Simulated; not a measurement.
# Electronic density of states of CdPS₃

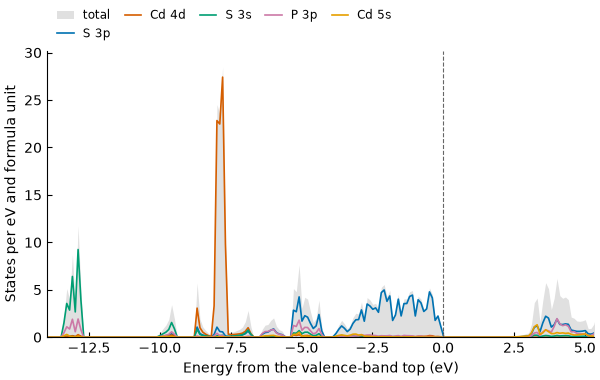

CdPS₃ (space group R3, No. 146), with a = 6.224 Å and c = 19.490 Å. Computed with r²SCAN (a plane-wave cutoff of 500 eV and 6 × 6 × 6 k-points); the density of states was taken on 8 × 8 × 8 k-points. Zero is the top of the valence band. Much of the empty weight without a curve is what the projection leaves unassigned; the run counts them as Cd 5p, though other empty shells have a part in them.

The uppermost 1 eV of the filled states is nearly all S 3p (92 %). The gap is 2.3 eV wide. The tallest filled peak in the plot stands near −7.8 eV and is almost purely Cd 4d (95 %). The filled states in the plot form three groups, at least 0.8 eV from each other: 28 electrons per formula unit between −8.7 and 0.0 eV (S 3p leads), 1 electron per formula unit between −10.1 and −9.5 eV (S 3s leads) and 4 electrons per formula unit between −13.4 and −12.8 eV (S 3s leads).

With r²SCAN, a closed shell like Cd 4d comes out too close to the valence-band top. r²SCAN as a rule gives too small a gap.

Run time: 2.1 min on 4 threads of Arm Neoverse N1, shared host (SCF, fields at the nuclei and DOS, r2SCAN, CdPS3, 10 atoms, k-mesh 6×6×6, cutoff 500 eV, dense mesh 8×8×8).
